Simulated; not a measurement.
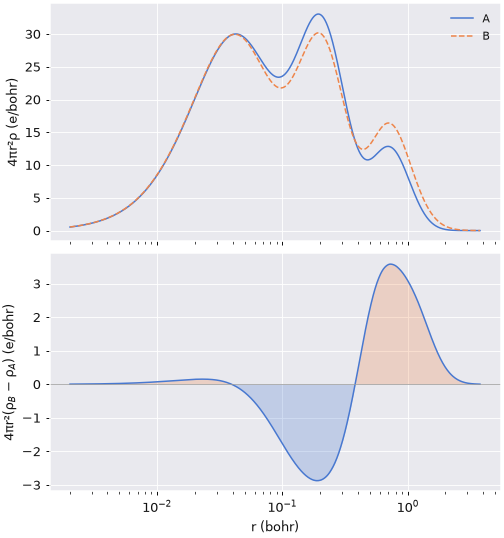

Two charge states of manganese were computed: Mn³⁺ in [He] 2s2 2p5 3s2 3p6 3d5 (high spin); Mn⁶⁺ in [Ne] 3s1 3p6 3d2 (high spin). The calculation used the in-house radial solver at this level: scalar-relativistic Kohn-Sham, PBE, spin-polarised, spherical densities, finite nucleus.

The plot shows both radial densities and the radial density of run B less that of run A; on the logarithmic r axis, areas aren't charges.

> Assign A and B and describe the change of the density.

A is Mn⁶⁺ in [Ne] 3s1 3p6 3d2 (high spin); B is Mn³⁺ in [He] 2s2 2p5 3s2 3p6 3d5 (high spin). B holds 3.6 electrons more than A where the difference is positive (most at r = 0.73 bohr) and 0.62 electrons fewer where it is negative (most at r = 0.19 bohr), a net change of +3. The energy of B less that of A is 338.0 eV.

Of two timed runs behind this, the shorter needed 0.2 s of wall time and the longer 0.21 s, on one thread (processor not recorded).
